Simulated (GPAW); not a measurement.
# SnS2 (Berndtite-2T): optical spectrum from first principles

Aim: the dielectric function of SnS2 (Berndtite-2T), and the optical constants that follow from it. The cell comes from an older database entry, whose edges can differ from later determinations, mostly by under a per cent.

Method: DFT, PBE, plane-wave PAW (GPAW data sets), scalar-relativistic, RPA, optical limit, in GPAW 26.7.0.

The database entry behind the starting cell differs from later determinations by our own check (c about 0.5 % short), so it need not match the best structure at ambient conditions.

## 1. The structure

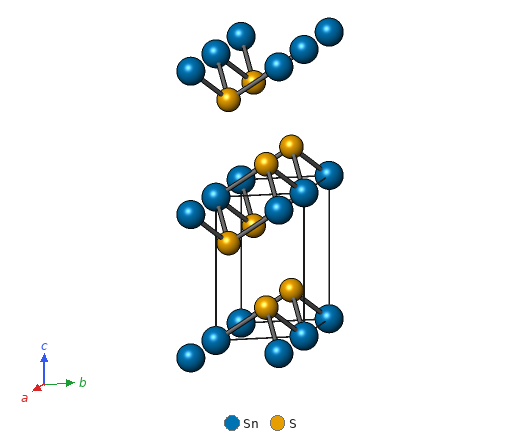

The starting structure, seen slightly off an axis (tin blue, sulfur orange). 2×1×2 cells are drawn. Bonds to atoms that aren't drawn are left out. Some periodic images of atoms are drawn too.

## 2. Ground state

First the ground state: is it a metal or has it a gap?

This step: DFT, PBE, plane-wave PAW (GPAW data sets), scalar-relativistic, ground state (GPAW 26.7.0).

Contents of gs.py:

```python
from ase import Atoms
from ase.dft.bandgap import bandgap
from gpaw import GPAW, PW, FermiDirac

atoms = Atoms(['Sn', 'S', 'S'],
              cell=[[3.639000000000, 0.000000000000, 0.000000000000],
                    [-1.819500000000, 3.151466444400, 0.000000000000],
                    [0.000000000000, 0.000000000000, 5.868000000000]],
              scaled_positions=[[0.000000000000, 0.000000000000, 0.000000000000],
                                [0.666666666700, 0.333333333300, 0.750000000000],
                                [0.333333333300, 0.666666666700, 0.250000000000]],
              pbc=[True, True, True])
atoms.calc = GPAW(mode=PW(500), xc='PBE', kpts={'size': (9, 9, 4), 'gamma': True},
                  occupations=FermiDirac(0.05), maxiter=150, txt='gs.txt')
print('energy (eV)', atoms.get_potential_energy())
print('Fermi level (eV)', atoms.calc.get_fermi_level())
print('valence electrons', atoms.calc.get_number_of_electrons())
print('gap (eV)', bandgap(atoms.calc, output=None)[0])
print('direct gap (eV)', bandgap(atoms.calc, direct=True, output=None)[0])
atoms.calc.write('gs.gpw')
```

Launch:

```sh
$ OMP_NUM_THREADS=1 python gs.py
```

Numbers of over 12 decimals in the logs are rounded to 6 here.

The log of the run:

```text
__  _  _
 | _ |_)|_||  |
 |__||  | ||/\| - 26.7.0

Versions:
  Python: 3.12.14
  ASE:    3.29.0
  Numpy:  2.5.5
  Scipy:  1.18.1
  Libxc:  7.0.0

Input parameters:
  mode=PW(ecut=500.0),
  kpts=MonkhorstPack(size=(9, 9, 4), gamma=True),
  maxiter=150,
  occupations=Occupations(name='fermi-dirac', width=0.05, fixmagmom=False),
  xc=XC(name='PBE')

Diagonalizing LCAO Hamiltonian
Converting LCAO to pw mode

            S

         S

       Sn

Atoms  # Å, Bohr magnetons
|   | symbol |         x |        y |        z |    initial magnetic moments |
| 0 |     Sn |  0.000000 | 0.000000 | 0.000000 | ( 0.0000,  0.0000,  0.0000) |
| 1 |      S |  1.819500 | 1.050489 | 4.401000 | ( 0.0000,  0.0000,  0.0000) |
| 2 |      S | -0.000000 | 2.100978 | 1.467000 | ( 0.0000,  0.0000,  0.0000) |

Unit cell  # Å
| periodic |         x |        y |        z |  lengths |     angles |
|      yes |  3.639000 | 0.000000 | 0.000000 | 3.639000 |  90.000000 |
|      yes | -1.819500 | 3.151466 | 0.000000 | 3.639000 |  90.000000 |
|      yes |  0.000000 | 0.000000 | 5.868000 | 5.868000 | 120.000000 |

Number of symmetries: 12
Symmetry operations  # r_c * U_cc + t_c -> r_c
|    | kind |            matrix            |
|  0 |  σ   |  1, 1, 0,  0,-1, 0,  0, 0, 1 |
|  1 |  S6  |  1, 1, 0, -1, 0, 0,  0, 0,-1 |
|  2 |  E   |  1, 0, 0,  0, 1, 0,  0, 0, 1 |
|  3 |  C2  |  1, 0, 0, -1,-1, 0,  0, 0,-1 |
|  4 |  C2  |  0, 1, 0,  1, 0, 0,  0, 0,-1 |
|  5 |  C3  |  0, 1, 0, -1,-1, 0,  0, 0, 1 |
|  6 |  S6  |  0,-1, 0,  1, 1, 0,  0, 0,-1 |
|  7 |  σ   |  0,-1, 0, -1, 0, 0,  0, 0, 1 |
|  8 |  σ   | -1, 0, 0,  1, 1, 0,  0, 0, 1 |
|  9 |  i   | -1, 0, 0,  0,-1, 0,  0, 0,-1 |
| 10 |  C3  | -1,-1, 0,  1, 0, 0,  0, 0, 1 |
| 11 |  C2  | -1,-1, 0,  0, 1, 0,  0, 0,-1 |

BZ-sampling:
  Number of BZ points: 324
  Number of IBZ points: 43

  Monkhorst-Pack size: [9, 9, 4]
  Monkhorst-Pack shift: [0.0, 0.0, 0.125]

K-points  # in reciprocal-cell coordinates
|     |                                coordinates |     weight |
|   0 | (  0.00000000,   0.00000000,   0.00000000) | 0.00308642 |
|   1 | (  0.00000000,   0.00000000,   0.25000000) | 0.00617284 |
|   2 | (  0.00000000,   0.00000000,   0.50000000) | 0.00308642 |
|   3 | (  0.11111111,   0.00000000,  -0.25000000) | 0.01851852 |
|   4 | (  0.11111111,   0.00000000,   0.00000000) | 0.01851852 |
|   5 | (  0.11111111,   0.00000000,   0.25000000) | 0.01851852 |
|   6 | (  0.11111111,   0.00000000,   0.50000000) | 0.01851852 |
|   7 | (  0.22222222,  -0.11111111,   0.00000000) | 0.01851852 |
|   8 | (  0.22222222,  -0.11111111,   0.25000000) | 0.03703704 |
|   9 | (  0.22222222,  -0.11111111,   0.50000000) | 0.01851852 |
| ... |                                            |            |
|  42 | (  0.44444444,   0.44444444,   0.50000000) | 0.01851852 |

Plane wave coefficients: 1737
Cutoff: 500.0 eV

Spin-components: 1 (collinear spins)
Bands:           17
Projectors:      16
Spin-degeneracy: 2
Datatype:        complex128

Parallelization:
  kpt:    1
  domain: 1
  band:   1

Density:
  Valence electrons: 26.0
  Components: 1
  Grid points: [20 20 32]
  Charge: 0.0  # |e|

Potential:
  Grid points: [20 20 32]

species:
  Sn:
    name:    Tin
    id:
    Z:       50.0
    valence: 14
    core:    36
    charge:  0.0  # [|e|]
    compensation charges:
      type: gauss
      rc: 0.38  # [Å]
      lmax: 2
    cutoffs:
      filter: 2.23  # [Å]
      core: 2.35  # [Å]
    projectors
    | kind |    occ | energy [eV] | rcut [Å] |
    |   5s |  2.000 |     -10.538 |    1.201 |
    |   5p |  2.000 |      -3.696 |    1.270 |
    |   4d | 10.000 |     -25.845 |    1.185 |
    |    s |        |      16.674 |    1.201 |
    |    p |        |      23.515 |    1.270 |
    |    d |        |       1.367 |    1.185 |

    Using partial waves for Sn as LCAO basis

  S:
    name:    Sulfur
    id:
    Z:       16.0
    valence: 6
    core:    10
    charge:  0.0  # [|e|]
    compensation charges:
      type: gauss
      rc: 0.24  # [Å]
      lmax: 2
    cutoffs:
      filter: 1.77  # [Å]
      core: 1.66  # [Å]
    projectors
    | kind |    occ | energy [eV] | rcut [Å] |
    |   3s |  2.000 |     -17.254 |    0.974 |
    |   3p |  4.000 |      -7.008 |    0.979 |
    |    s |        |       9.957 |    0.974 |
    |    p |        |      20.203 |    0.979 |
    |    d |        |       0.000 |    0.900 |

    Using partial waves for S as LCAO basis

Reference energy: -189725.933102  # eV

eigensolver:
  PPCG
  Converge bands: occupied
  niter=2

density mixing:
  MSR1-Mixer
  Pratt-step length: 0.05
  Maximum mixing coefficient: 0.75
  Old densities: 10
  SVD Regularization: 0.005
  Good broyden scale: 1.0
  Trust region scale: 1.0
  Backstep threshold: 4.0
  History deletion threshold: 6.0
  Fourier metric: weight=20.0, sigma=0.015

occupation numbers:
  Fermi-Dirac:
    width: 0.0500  # eV

poisson solver:
  ecut: 4000.0  # eV

xc functional:
  name: PBE with 2 nearest neighbor stencil

convergence criteria:
- Maximum [total energy] change in last 3 cyles: 0.0005 eV / valence electron
- Maximum integral of absolute [dens]ity change: 0.0001 electrons / valence electron
- Maximum integral of absolute [eigenst]ate change: 4e-08 eV^2 / valence electron
maximum number of iterations: 150

SCF iterations
|iter     |      energy | eigst |  dens |
|iter:   1||  -13.764888 | +0.22 |       |
|iter:   2||  -13.681729 | -1.50 | -1.14 |
|iter:   3||  -13.361134 | -1.48 | -1.18 |
|iter:   4||  -13.327920 | -2.06 | -1.60 |
|iter:   5||  -13.327792 | -3.58 | -1.95 |
|iter:   6||  -13.327541c| -3.72 | -2.35 |
|iter:   7||  -13.327549c| -5.37 | -3.33 |
|iter:   8||  -13.327551c| -6.51 | -3.90 |
|iter:   9||  -13.327552c| -7.50c| -4.46c|

Converged in 9 steps
SCF loop duration: 16.991 s (1.888 s/step)
Energy contributions relative to reference atoms: (reference = -189725.933102)

Energy contributions:
  Kinetic:          24.286752
  Coulomb:         -21.885612
  Zero:              0.053453
  External:          0.000000
  Xc:              -15.782144
  Entropy:          -0.000000
  Spinorbit:         0.000000
  ----------------------------
  Free energy:     -13.327552
  Extrapolated:    -13.327552

dipole moment: (-6.043673, -10.467948, -19.491218)  # |e|*Ang

Fermi level: 5.528
Eigenvalues  # (at kpt = [0.000, 0.000, 0.000])
| band index |      eig [eV] | occ [0-2] |
|          0 |       -16.175 |     2.000 |
|        ... |               |           |
|          5 |        -9.092 |     2.000 |
|          6 |        -7.008 |     2.000 |
|          7 |        -0.872 |     2.000 |
|          8 |         4.124 |     2.000 |
|          9 |         4.124 |     2.000 |
|         10 |         4.407 |     2.000 |
|         11 |         4.407 |     2.000 |
|         12 |         4.784 |     2.000 |
|         13 |         6.765 |     0.000 |
|         14 |         8.427 |     0.000 |
|         15 |        10.214 |     0.000 |
|         16 |        10.214 |     0.000 |

Gap: 1.455 eV
Transition (v -> c):
  (s=0, k=0, n=12, [0.00, 0.00, 0.00]) -> (s=0, k=32, n=13, [0.44, 0.00, -0.25])
Direct/indirect transitions are different
Direct gap: 1.930 eV
Transition at: (s=0, k=32, n=12, [0.44, 0.00, -0.25])

--- standard output ---
energy (eV) -13.327552
Fermi level (eV) 5.527875
valence electrons 26.0
gap (eV) 1.454513
direct gap (eV) 1.930103
```

Run time: 19 s. Hardware: 1 thread of Arm Neoverse V1, shared host; peak memory 0.17 GiB.

Read-outs, printed or worked out from the files:

| Quantity | Value |
| --- | --- |
| energy | -13.33 eV |
| Fermi energy | 5.528 eV |
| gap on the k-mesh | 1.455 eV |
| direct gap on the mesh | 1.930 eV |
| electrons | 26 |

There is a gap, 1.45 eV on this mesh (points off the mesh can give less), so no carriers' term is needed.

## 3. Bands for the response

At the fixed density, many empty bands are solved on the mesh of the response, since the spectrum sums over them.

This step: DFT, PBE, plane-wave PAW (GPAW data sets), scalar-relativistic, bands at fixed density (GPAW 26.7.0).

Contents of nscf.py:

```python
from ase.dft.bandgap import bandgap
from gpaw import GPAW, FermiDirac

calc = GPAW('gs.gpw').fixed_density(kpts={'size': (12, 12, 5), 'gamma': True}, nbands=51, convergence={'bands': 45},
                                    occupations=FermiDirac(0.001), txt='nscf.txt')
print('gap (eV)', bandgap(calc, output=None)[0])
print('direct gap (eV)', bandgap(calc, direct=True, output=None)[0])
print('top band over the Fermi level (eV)', min(calc.get_eigenvalues(kpt=k)[44] for k in range(len(calc.get_ibz_k_points()))) - calc.get_fermi_level())
calc.write('full.gpw', mode='all')
```

Launch:

```sh
$ OMP_NUM_THREADS=1 python nscf.py
```

The log of the run:

```text
Diagonalizing LCAO Hamiltonian
Converting LCAO to pw mode
convergence criteria:
- Maximum integral of absolute [eigenst]ate change: 4e-08 eV^2 / valence electron
maximum number of iterations: 150

SCF iterations
|iter     |      energy | eigst |  dens |
|iter:   1||             | +3.60 |       |
|iter:   2||             | +2.27 |       |
|iter:   3||             | +1.32 |       |
|iter:   4||             | +0.23 |       |
|iter:   5||             | -0.73 |       |
|iter:   6||             | -1.67 |       |
|iter:   7||             | -2.50 |       |
|iter:   8||             | -3.41 |       |
|iter:   9||             | -4.23 |       |
|iter:  10||             | -5.13 |       |
|iter:  11||             | -5.93 |       |
|iter:  12||             | -6.77 |       |
|iter:  13||             | -7.33 |       |
|iter:  14||             | -7.75c|       |
SCF steps: 14
  __  _  _
 | _ |_)|_||  |
 |__||  | ||/\| - 26.7.0

Versions:
  Python: 3.12.14
  ASE:    3.29.0
  Numpy:  2.5.5
  Scipy:  1.18.1
  Libxc:  7.0.0

Input parameters:
  mode=PW(ecut=500.0),
  convergence={'bands': 45},
  gpts=array([20, 20, 32]),
  kpts=MonkhorstPack(size=(12, 12, 5), gamma=True),
  maxiter=150,
  nbands=51,
  occupations=Occupations(name='fermi-dirac', width=0.001, fixmagmom=False),
  parallel={},
  xc=XC(name='PBE')

--- standard output ---
gap (eV) 1.465566
direct gap (eV) 1.958815
top band over the Fermi level (eV) 27.745782
```

Elapsed: 2.5 min, on 1 thread; peak memory 0.3 GiB.

This step gave:

```
gap on the k-mesh      : 1.466 eV
direct gap on the mesh : 1.959 eV
```

## 4. Dielectric function, RPA

Local fields let the induced charge screen the field inside the cell, which as a rule lowers ε, most along directions where the density is uneven.

This step: DFT, PBE, plane-wave PAW (GPAW data sets), scalar-relativistic, RPA, optical limit (GPAW 26.7.0).

Contents of df.py:

```python
from gpaw.response.df import DielectricFunction

df = DielectricFunction('full.gpw', frequencies={'type': 'nonlinear', 'domega0': 0.03, 'omega2': 8},
                        ecut=50,
                        eta=0.15,
                        nbands=45,
                        txt='df.txt')
for direction in ['x', 'z']:
    df.get_dielectric_function(xc='RPA', direction=direction, filename=f'df_{direction}.csv')
```

Launch:

```sh
$ OMP_NUM_THREADS=1 python df.py
```

The log of the run:

```text
Using integrator: PointIntegrator
NonLinearFrequencyDescriptor(from 0.000 to 52.232 eV, 471 points)
Nonperiodic BCs:  [False False False]
Using integrator: PointIntegrator
NonLinearFrequencyDescriptor(from 0.000 to 52.232 eV, 471 points)
Nonperiodic BCs:  [False False False]

Calculating chi0 body with:
    Ground state adapter containing:
    Number of spins: 1
    Number of kpoints: 720
    Number of irreducible kpoints: 81
    Number of completely occupied states: 13
    Number of partially occupied states: 13

    Linear response parametrization:
    q_c: [0.0, 0.0, 0.0]
    Number of frequency points: 471
    Planewave cutoff: 50.0
    Number of bands: 45
    Number of planewaves: 55
    Broadening (eta): 0.15

Integrating chi0 body.

Symmetries of q_c:
    Direct symmetries (Uq -> q): 12
    Indirect symmetries (TUq -> q): 0
In total 12 allowed symmetries.

81 groups of equivalent kpoints. 88.75% reduction.

Integral kind: spectral function

Calculating chi0 optical extensions with:
    Ground state adapter containing:
    Number of spins: 1
    Number of kpoints: 720
    Number of irreducible kpoints: 81
    Number of completely occupied states: 13
    Number of partially occupied states: 13

    Linear response parametrization:
    Number of frequency points: 471
    Planewave cutoff: 50.0
    Number of bands: 45
    Number of planewaves: 55
    Broadening (eta): 0.15
Integrating chi0 head and wings.

Symmetries of q_c:
    Direct symmetries (Uq -> q): 12
    Indirect symmetries (TUq -> q): 0
In total 12 allowed symmetries.

81 groups of equivalent kpoints. 88.75% reduction.

Integral kind: spectral function wings
```

Elapsed: 21 s, on 1 thread; peak memory 0.3 GiB.

Numbers from this step:

```
electronic dielectric constant ε∞, mean over x, y and z (by symmetry where fewer were run) : 7.211
main peak of Im epsilon, first axis                                                        : 5.510 eV
```

The Im ε has structure finer than the step of the table below, so its rows give means over 1 eV, whole bins alone (the curve runs from 0 to 14.0 eV). Peaks (eV: height): E ∥ x 4.9: 12.5, 5.5: 13.6; E ∥ z 2.4: 5.48, 5.7: 5.32, 9.8: 6.03.

Values under the direct gap are tails of Lorentzian lines. Im ε against photon energy; means over each step:

```tsv
photon energy (eV)	E ∥ x	E ∥ z
1	0.136	0.143
2	1.11	2.40
3	3.81	3.63
4	8.64	1.28
5	11.6	2.29
6	9.59	4.87
7	6.58	4.49
8	3.75	3.78
9	3.53	4.10
10	2.67	5.77
11	1.87	4.25
12	1.40	3.34
13	1.07	2.15
```

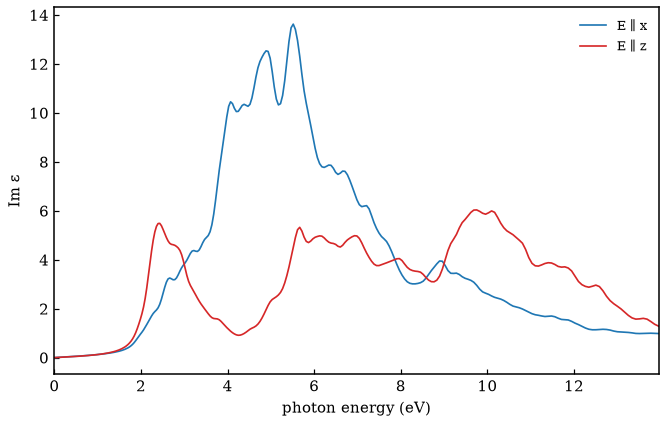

Im ε against photon energy.

The Re ε by photon energy:

```tsv
photon energy (eV)	E ∥ x	E ∥ z
0	7.92	5.79
1	8.30	6.14
2	9.97	8.38
3	10.5	2.91
4	10.9	3.77
5	3.65	5.99
6	-1.72	4.36
7	-2.14	2.51
8	-2.25	2.11
9	-1.29	3.61
10	-1.52	0.947
11	-1.26	-1.03
12	-1.04	-1.45
13	-0.628	-1.61
```

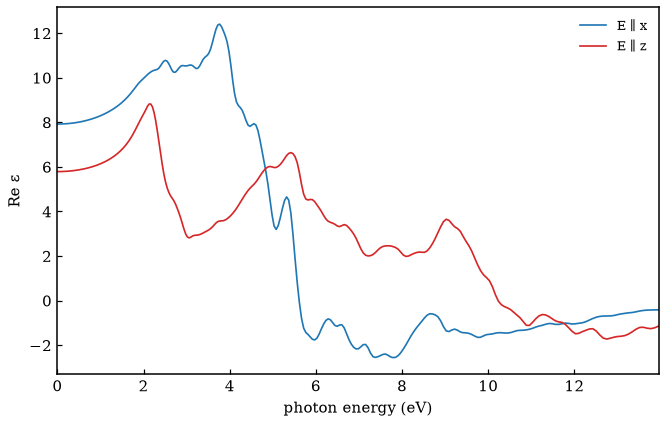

Re ε, plotted against photon energy.

Values under the direct gap are tails of Lorentzian lines. Loss function −Im 1/ε at q → 0 against energy loss; read off at these points:

```tsv
energy loss (eV)	E ∥ x	E ∥ z
0	0	0
1	0.00182	0.00332
2	0.00987	0.0228
3	0.0305	0.166
4	0.0457	0.0761
5	0.0762	0.0562
6	0.110	0.114
7	0.141	0.161
8	0.203	0.196
9	0.235	0.138
10	0.287	0.165
11	0.372	0.238
12	0.457	0.249
13	0.699	0.300
```

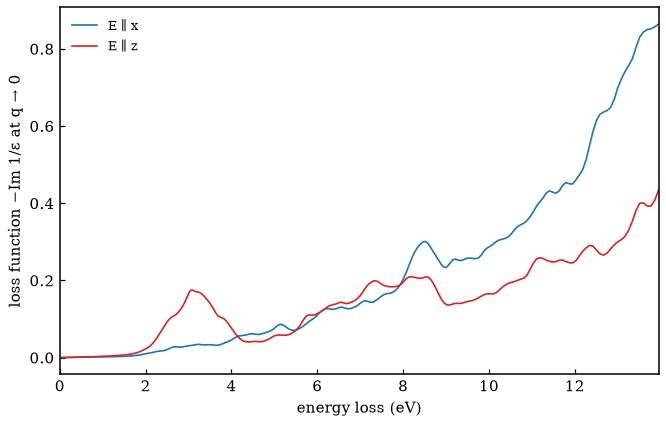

Loss function −Im 1/ε at q → 0 against energy loss.

Reflectivity at normal incidence against photon energy; read off at these points:

```tsv
photon energy (eV)	E ∥ x (%)	E ∥ z (%)
0.00	22.6	17.0
0.50	22.8	17.3
1.00	23.5	18.1
1.50	24.8	19.9
2.00	27.1	24.2
2.28	28.1	27.5
2.50	29.2	25.4
3.00	29.9	19.1
3.50	31.6	11.8
4.00	37.6	11.5
4.50	36.8	15.6
4.93	41.1	19.4
5.00	40.9	19.7
5.50	44.6	24.5
5.66	47.0	25.4
6.00	44.6	23.6
6.50	41.1	22.3
7.00	43.7	24.0
7.50	45.0	19.2
7.85	46.4	20.2
8.00	45.1	20.5
8.50	31.7	17.8
9.00	36.5	19.7
9.50	37.9	26.5
9.82	40.7	29.6
10.00	39.8	30.4
10.50	40.4	33.1
11.00	39.9	34.5
11.50	37.0	33.0
12.00	39.3	37.9
12.18	40.1	37.6
12.50	36.2	37.2
13.00	34.1	43.4
13.25	32.2	44.8
13.50	30.5	41.2
```

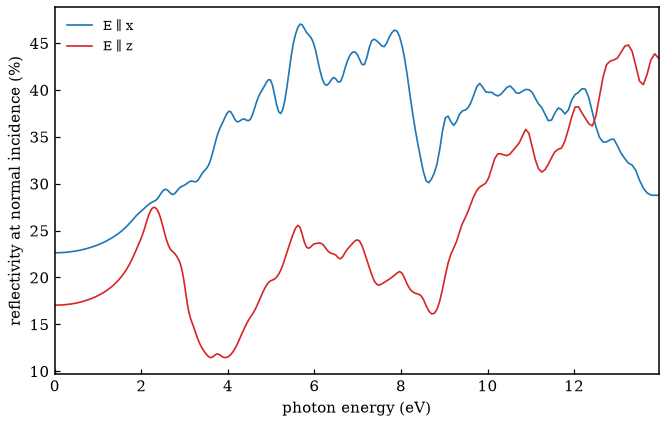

Reflectivity at normal incidence, plotted against photon energy.

The refractive index n and extinction k by photon energy:

```tsv
photon energy (eV)	n, E ∥ x	k, E ∥ x	n, E ∥ z	k, E ∥ z
0	2.81	0	2.41	0
1	2.88	0.0217	2.48	0.0253
2	3.16	0.157	2.91	0.286
3	3.30	0.581	1.96	0.965
4	3.59	1.40	1.97	0.303
5	2.85	2.11	2.49	0.465
6	1.90	2.30	2.34	1.05
7	1.52	2.11	2.01	1.23
8	0.969	1.79	1.82	1.10
9	1.17	1.63	2.11	0.914
10	0.865	1.50	1.86	1.58
11	0.690	1.32	1.23	1.60
12	0.603	1.19	1.06	1.60
13	0.548	0.964	0.719	1.46
```

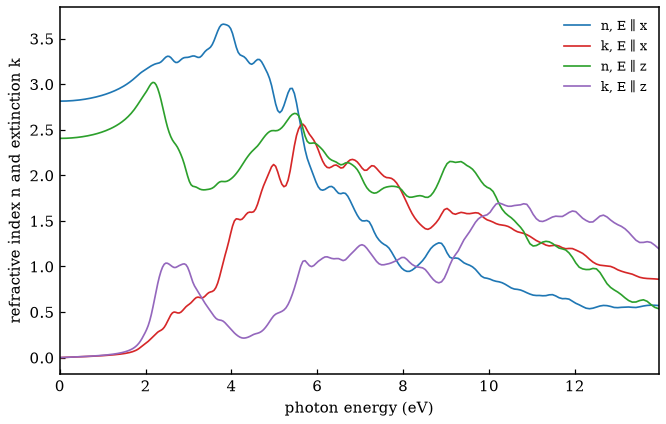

Refractive index n and extinction k against photon energy.

At chosen wavelengths:

```tsv
wavelength (nm)	n x	k x	R (%) x	1/α x	n z	k z	R (%) z	1/α z
1550	2.86	0.016	23.2	7.6 µm	2.45	0.018	17.7	6.8 µm
633	3.15	0.142	26.9	354 nm	2.88	0.247	23.8	203 nm
532	3.24	0.293	28.2	144 nm	2.88	0.905	27.4	47 nm
405	3.31	0.604	30.1	53 nm	1.90	0.880	17.2	37 nm
308	3.56	1.445	37.7	17 nm	1.98	0.290	11.6	84 nm
248	2.85	2.112	40.9	9.3 nm	2.49	0.465	19.7	42 nm
193	1.84	2.112	41.3	7.3 nm	2.15	1.086	22.5	14 nm
```

Below the direct gap, k and the depth come from the tails of the Lorentzian lines, not from transitions.

Rows near the edge hang on the gap, which this functional as a rule makes too small, and phonon-assisted absorption is left out.

At 1064 nm the birefringence n(z) − n(x) is -0.398: the crystal is uniaxial negative at this level.

## 5. Outcome

```json
{
  "electronic dielectric constant ε∞, mean over x, y and z (by symmetry where fewer were run) (RPA)": "7.21",
  "main peak of Im epsilon, first axis": "5.51 eV"
}
```

At this level (PBE, RPA) SnS2 has a mean ε∞ = 7.21 and n = 2.86 at 1550 nm (E ∥ x), and Im ε peaks at 5.5 eV (E ∥ x). On the mesh the gap is 1.47 eV and the least direct gap 1.96 eV, so on this mesh the band edges lie at different points. Local fields change the static value along x from 8.94 to 7.92 (-11 %). Distinct maxima of Im ε, read by a parabola through the highest points, lie at 4.90 eV (13), 5.51 eV (14) and 8.92 eV (4.0) for E ∥ x. The static values by axis are 7.92 (x), 5.79 (z). At 1064 nm the birefringence n(z) − n(x) is -0.398: the crystal is uniaxial negative at this level. Excitons and phonon-assisted transitions are missing; PBE gaps are as a rule too small, which pulls the onset down and ε∞ up. Spin-orbit coupling is left out although heavy atoms are present. The sum runs over mesh points, so small or evenly spaced maxima can still be ripples of the mesh.

[Machine, clock and banner lines and Python warnings are left out of the logs.]

[Logs are printed without paths, hosts, clocks, repeated set-up lines and the standing remarks that a program may print on its own settings, such as how far it seeks lower states.]

[Hosts, paths, dates, database ids (printed as entryN), source tags and the programs' standing remarks are cut or masked in the printed files.]
